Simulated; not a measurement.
# Valence spectra of SiC from ultraviolet to X-rays

Moissanite 3C (SiC) (space group F4̄3m, No. 216), a = 4.358 Å. Computed with PBE (a plane-wave cutoff of 420 eV and 16 × 16 × 16 k-points); the density of states was taken on 22 × 22 × 22 k-points. Each shell's density of states is weighted with its atomic cross section and its angular factor (unpolarised light, analyser at 90°) and broadened (Gaussian of 0.6 eV, Lorentzian of 0.05 eV).

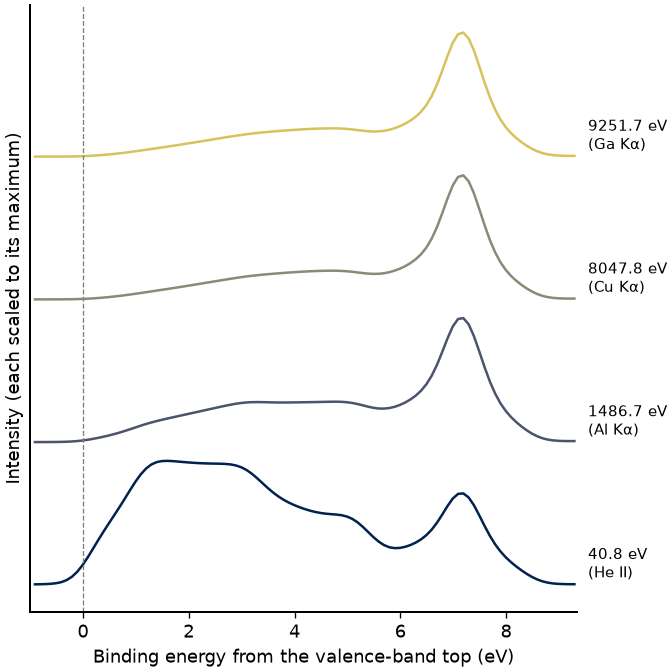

Shares of the plotted intensity:

```
    photon energy  C 2p (%)  Si 3s (%)  Si 3p (%)  C 2s (%)
  40.8 eV (He II)        87          3          5         5
1486.7 eV (Al Kα)         5         56         21        17
8047.8 eV (Cu Kα)         1         82          6        12
9251.7 eV (Ga Kα)         1         83          5        11
```

The strongest peak in the plot lies at 1.6 eV for 40.8 eV photons and at 7.2 eV for 1486.7 eV photons. Si 3s gives 3 % of the plotted intensity at 40.8 eV and 83 % at 9251.7 eV. Another strong line lies outside the plot: a mix of C 2s and Si 3s at 11.6 eV.

Kohn–Sham levels stand in for ionisation energies here, which is an approximation.

The run (SCF and DOS, PBE, SiC, 2 atoms, k-mesh 16×16×16, cutoff 420 eV, dense mesh 22×22×22) took 6 s on 4 threads of Intel Xeon at 2.50GHz (Skylake/Cascade Lake), shared host.
